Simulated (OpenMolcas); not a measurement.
# Re³⁺ among point charges: CASSCF and CASPT2 levels and susceptibility

Aim: the splitting of the states of Re³⁺ in the field of 4 point charges, its lowest levels with spin-orbit coupling and its magnetic susceptibility.

The numbers are computed with OpenMolcas 26.06 (state-averaged CASSCF and CASPT2, spin-orbit coupling by RASSI with atomic mean-field integrals), except any that are marked as measured or tabulated.

**1. The atom as given**

```
Species                           : Re³⁺ (rhenium, Z = 75, 72 electrons)
Basis                             : ANO-RCC-VDZP [7s6p4d2f1g], 68 functions
Scalar Hamiltonian                : DKH2, point nucleus
Inactive shells                   : 1s 2s 2p 3s 3p 3d 4s 4p 4d 4f 5s 5p
Active space                      : 4 electrons in 5 orbitals (5d)
Some configurations of this space : 5d4
Orbitals                          : optimised for each spin and parity, averaged over all roots
```

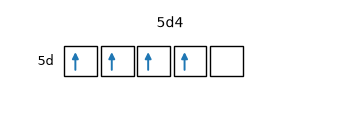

The shells outside the core, filled by Hund's rule for the drawing.

The ion sits among 4 point charges of -1.2 e arranged as a tetrahedron (Td), 2.16 Å from the ion.

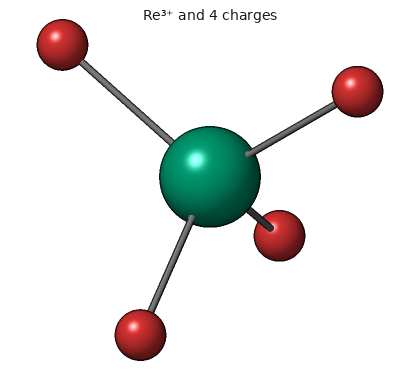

The ion and the point charges (red).

The work runs as a chain of OpenMolcas steps in one folder; each step below is one input file. Labels, J, g values, rates, χT and fits are worked out afterwards by a script from the matrices that RASSI stores.

**2. One- and two-electron integrals**

a.inp

```
&GATEWAY
Coord
1

Re 0.0 0.0 0.0
Basis=ANO-RCC-VDZP
Group=NoSym
NoMove
AngMom=0.0 0.0 0.0
AMFI
XField
4 Angstrom 0
1.247077 1.247077 1.247077 -1.200000
1.247077 -1.247077 -1.247077 -1.200000
-1.247077 1.247077 -1.247077 -1.200000
-1.247077 -1.247077 1.247077 -1.200000
&SEWARD
```

The run is started by

```bash
$ OMP_NUM_THREADS=1 MOLCAS_MEM=1689 MOLCAS_PROJECT=a pymolcas a.inp > a.log
```

Output:

```text
Basis set label: RE.ANO-RCC...7S6P4D2F1G.

      Electronic valence basis set:
      ------------------
      Associated Effective Charge  75.000000 au
      Associated Actual Charge     75.000000 au
      Nuclear Model: Point charge

      Shell  nPrim  nBasis  Cartesian Spherical Contaminant
         s      24       7        X
         p      21       6        X
         d      15       4                 X
         f      11       2                 X
         g       4       1                 X
                  Relativistic Douglas-Kroll-Hess integrals:
                    - DKH order of Hamiltonian: 2
                    - DKH order of Properties : 0
                  Atomic mean-field integrals
```

**3. CASSCF: quintets, 5 roots**

a.inp

```
&RASSCF
FileOrb=start.orb
Symmetry=1
Spin=5
nActEl=4 0 0
Inactive=34
Ras2=5
CIRoot=5 5 1
SDav=5
CIMx=300
Iter=120 100
PrWF=0.3
OrbListing=Nothing
MaxOrb=0
>>> COPY $Project.JobIph JOB001
```

The run is started by

```bash
$ OMP_NUM_THREADS=1 MOLCAS_MEM=1689 MOLCAS_PROJECT=a pymolcas a.inp > a.log
```

start.orb holds the contracted functions of the basis, ordered by shell, or the orbitals of the step before.

Output, cut to the lines that bear on the results:

```text
[...]
      Number of active orbitals                  5
[...]
      Spin quantum number                      2.0
[...]
      Active orbitals                            5
[...]
      Number of CSFs                             5
      Number of root(s) required                 5
[...]
      Convergence after 11 iterations
[...]
      Natural orbitals and occupation numbers for root  1
      sym 1:  -0.000000   1.000000   1.000000   1.000000   1.000000
      Natural orbitals and occupation numbers for root  2
      sym 1:   1.000000   1.000000   1.000000  -0.000000   1.000000
      Natural orbitals and occupation numbers for root  3
      sym 1:   1.000000  -0.000000   1.000000   1.000000   1.000000
::    RASSCF root number  1 Total energy: -16678.31926662
::    RASSCF root number  2 Total energy: -16678.31926662
::    RASSCF root number  3 Total energy: -16678.31926662
::    RASSCF root number  4 Total energy: -16678.30762124
::    RASSCF root number  5 Total energy: -16678.30762124
```

**4. Reference wave functions, triplets, 45 roots**

a.inp

```
&RASSCF
FileOrb=start.orb
Symmetry=1
Spin=3
nActEl=4 0 0
Inactive=34
Ras2=5
CIRoot=45 45 1
SDav=45
CIMx=300
Iter=120 100
PrWF=0.3
OrbListing=Nothing
MaxOrb=0
>>> COPY $Project.JobIph JOB002
```

Output, cut to the lines that bear on the results:

```text
[...]
      Number of active orbitals                  5
[...]
      Spin quantum number                      1.0
[...]
      Active orbitals                            5
[...]
      Number of CSFs                            45
      Number of root(s) required                45
[...]
      Convergence after  8 iterations
[...]
      Natural orbitals and occupation numbers for root  1
      sym 1:   0.163717   0.437354   1.493681   0.627810   1.277438
      Natural orbitals and occupation numbers for root  2
      sym 1:   0.165476   1.604204   1.164048   0.340538   0.725734
      Natural orbitals and occupation numbers for root  3
      sym 1:   1.681975   0.789863   1.084062   0.276721   0.167378
::    RASSCF root number  1 Total energy: -16678.25390747
::    RASSCF root number  2 Total energy: -16678.25390747
::    RASSCF root number  3 Total energy: -16678.25390747
[...]
::    RASSCF root number 27 Total energy: -16678.21742131
::    RASSCF root number 28 Total energy: -16678.21589760
::    RASSCF root number 29 Total energy: -16678.21589760
::    RASSCF root number 30 Total energy: -16678.21589760
```

**5. CASSCF: singlets, 50 roots**

a.inp

```
&RASSCF
FileOrb=start.orb
Symmetry=1
Spin=1
nActEl=4 0 0
Inactive=34
Ras2=5
CIRoot=50 50 1
SDav=50
CIMx=300
Iter=120 100
PrWF=0.3
OrbListing=Nothing
MaxOrb=0
>>> COPY $Project.JobIph JOB003
```

Output, cut to the lines that bear on the results:

```text
[...]
      Number of active orbitals                  5
[...]
      Spin quantum number                      0.0
[...]
      Active orbitals                            5
[...]
      Number of CSFs                            50
      Number of root(s) required                50
[...]
      Convergence after  8 iterations
[...]
      Natural orbitals and occupation numbers for root  1
      sym 1:   0.094327   1.858509   1.858509   0.094327   0.094327
      Natural orbitals and occupation numbers for root  2
      sym 1:   0.240499   1.706940   1.161359   0.066482   0.824721
      Natural orbitals and occupation numbers for root  3
      sym 1:   0.329678   0.067358   1.623906   1.244408   0.734650
::    RASSCF root number  1 Total energy: -16678.22886773
::    RASSCF root number  2 Total energy: -16678.22063605
::    RASSCF root number  3 Total energy: -16678.22063605
[...]
::    RASSCF root number 27 Total energy: -16678.16774529
::    RASSCF root number 28 Total energy: -16678.16774529
::    RASSCF root number 29 Total energy: -16678.15740878
::    RASSCF root number 30 Total energy: -16678.15379756
```

**6. State interaction with spin-orbit coupling**

a.inp

```
&RASSI
NrOfJobIphs=3 5 45 50
1 2 3 4 5
1 2 3 4 5 6 7 8 9 10 11 12 13 14 15 16 17 18 19 20 21 22 23 24 25 26 27
28 29 30 31 32 33 34 35 36 37 38 39 40 41 42 43 44 45
1 2 3 4 5 6 7 8 9 10 11 12 13 14 15 16 17 18 19 20 21 22 23 24 25 26 27
28 29 30 31 32 33 34 35 36 37 38 39 40 41 42 43 44 45 46 47 48 49 50
IphNames
JOB001
JOB002
JOB003
EJob
SpinOrbit
DIPRint=1.0
SOCoupling=1000.0
Subsets=2
Property=9
'ANGMOM' 1 'ANGMOM' 2 'ANGMOM' 3 'MLTPL  1' 1 'MLTPL  1' 2 'MLTPL  1' 3
'AMFI' 1 'AMFI' 2 'AMFI' 3
SOProperty=3
'ANGMOM' 1 'ANGMOM' 2 'ANGMOM' 3
```

Output, cut to the lines that bear on the results:

```text
SPIN-FREE ENERGIES:
  (Shifted by EMIN (a.u.) =     -16678.3192666177)
 SF State       Relative EMIN(au)   Rel lowest level(eV)    D:o, cm**(-1)      L_eff
     1             0.0000000000        0.0000000000              0.0000         2.0
     2             0.0000000000        0.0000000000              0.0000         2.0
     3             0.0000000000        0.0000000000              0.0000         2.0
     4             0.0116453784        0.3168868894           2555.8651         2.0
     5             0.0116453784        0.3168868894           2555.8651         2.0
     6             0.0653591525        1.7785131426          14344.6759         4.3
     7             0.0653591525        1.7785131426          14344.6759         4.3
     8             0.0653591525        1.7785131426          14344.6759         4.3
     9             0.0703429807        1.9141300186          15438.4998         4.7
    10             0.0703429807        1.9141300186          15438.4998         4.7
[...]
Eigenvalues of complex Hamiltonian:
   -----------------------------------
  (Shifted by EMIN (a.u.) =     -16678.3192666177)
 SO State       Relative EMIN(au)   Rel lowest level(eV)    D:o, cm**(-1)     J-value
     1            -0.0427405995        0.0000000000              0.0000         0.2
     2            -0.0293496726        0.3643856836           2938.9687         1.0
     3            -0.0293496726        0.3643856836           2938.9687         0.8
     4            -0.0293496726        0.3643856836           2938.9687         0.8
     5            -0.0173967099        0.6896423679           5562.3408         1.7
     6            -0.0173967099        0.6896423679           5562.3408         1.3
     7            -0.0173967099        0.6896423679           5562.3408         1.8
     8            -0.0139726959        0.7828145362           6313.8250         2.0
     9            -0.0139726959        0.7828145362           6313.8250         1.3
    10            -0.0061744661        0.9950151773           8025.3386         2.3
    11            -0.0061744661        0.9950151773           8025.3386         2.1
[...]
```

These steps took 46 s in all on 1 thread of Arm Neoverse N1, shared host.

States without spin-orbit coupling:

```tsv
state	degeneracy	E (cm-1)	free-ion L (%)
5T2	3	0	D (100)
5E	2	2556	D (100)
3T1	3	14345	H (71)
3T2	3	15438	H (85)
3T1	3	16494	H (69)
3E	2	17482	H (91)
3T2	3	18383	G (64)
3T1	3	18527	P (66)
1A1	1	19840	I (53)
3T1	3	19888	F (40)
3T2	3	20214	F (63)
3A2	1	20319	F (100)
3E	2	20807	G (90)
1T1	3	21647	I (71)
3A1	1	22352	G (100)
3T1	3	22687	G (59)
1T2	3	23342	I (97)
1E	2	24546	G (59)
1A1	1	25143	I (45)
3T2	3	25360	D (97)
1A2	1	25571	I (99)
1T2	3	25592	I (84)
1T1	3	26066	G (71)
3E	2	27087	D (97)
```

With spin-orbit coupling:

```json
{"E (cm-1)": "0.0", "Degeneracy": "1", "Label": "A1", "2S+1": "5"}
{"E (cm-1)": "2939", "Degeneracy": "3", "Label": "T1", "2S+1": "5"}
{"E (cm-1)": "5562", "Degeneracy": "3", "Label": "T2", "2S+1": "5"}
{"E (cm-1)": "6314", "Degeneracy": "2", "Label": "E", "2S+1": "5"}
{"E (cm-1)": "8025", "Degeneracy": "3", "Label": "T1", "2S+1": "5"}
{"E (cm-1)": "8854", "Degeneracy": "3", "Label": "T2", "2S+1": "5"}
{"E (cm-1)": "10143", "Degeneracy": "1", "Label": "A2", "2S+1": "5"}
{"E (cm-1)": "11008", "Degeneracy": "3", "Label": "T2", "2S+1": "5"}
{"E (cm-1)": "11210", "Degeneracy": "2", "Label": "E", "2S+1": "5"}
{"E (cm-1)": "11319", "Degeneracy": "3", "Label": "T1", "2S+1": "5"}
{"E (cm-1)": "11366", "Degeneracy": "1", "Label": "A1", "2S+1": "5"}
{"E (cm-1)": "16105", "Degeneracy": "1", "Label": "A1", "2S+1": "3"}
{"E (cm-1)": "18626", "Degeneracy": "2", "Label": "E", "2S+1": "3"}
{"E (cm-1)": "18701", "Degeneracy": "3", "Label": "T1", "2S+1": "3"}
{"E (cm-1)": "19523", "Degeneracy": "3", "Label": "T2", "2S+1": "3"}
{"E (cm-1)": "20152", "Degeneracy": "1", "Label": "A1", "2S+1": "3"}
{"E (cm-1)": "21226", "Degeneracy": "1", "Label": "A2", "2S+1": "3"}
{"E (cm-1)": "21997", "Degeneracy": "3", "Label": "T2", "2S+1": "3"}
{"E (cm-1)": "22011", "Degeneracy": "3", "Label": "T1", "2S+1": "3"}
{"E (cm-1)": "22730", "Degeneracy": "3", "Label": "T1", "2S+1": "3"}
{"E (cm-1)": "23211", "Degeneracy": "2", "Label": "E", "2S+1": "3"}
{"E (cm-1)": "23366", "Degeneracy": "3", "Label": "T2", "2S+1": "3"}
{"E (cm-1)": "24426", "Degeneracy": "3", "Label": "T1", "2S+1": "3"}
{"E (cm-1)": "24704", "Degeneracy": "2", "Label": "E", "2S+1": "3"}
```

The table of states holds 24 of 43 computed; the rest, higher up, is left out.

Powder χT (cm³ K/mol): 0.00 at 2 K, 0.00 at 5 K, 0.00 at 10 K, 0.01 at 20 K, 0.02 at 50 K, 0.03 at 100 K, 0.05 at 150 K, 0.06 at 200 K, 0.08 at 250 K, 0.10 at 300 K.

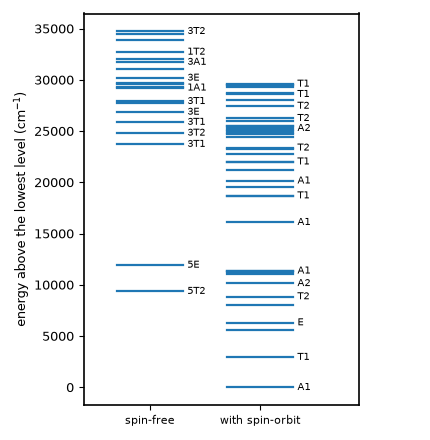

The states in the field without (left) and with (right) spin-orbit coupling.

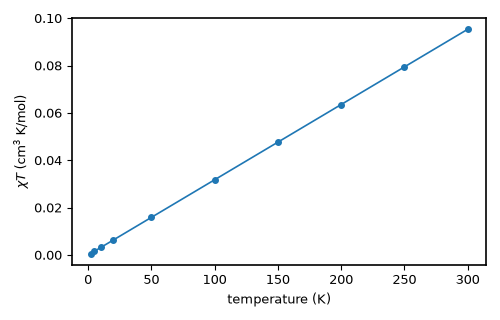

χT against temperature.

(Continued in part 2 of 2.)
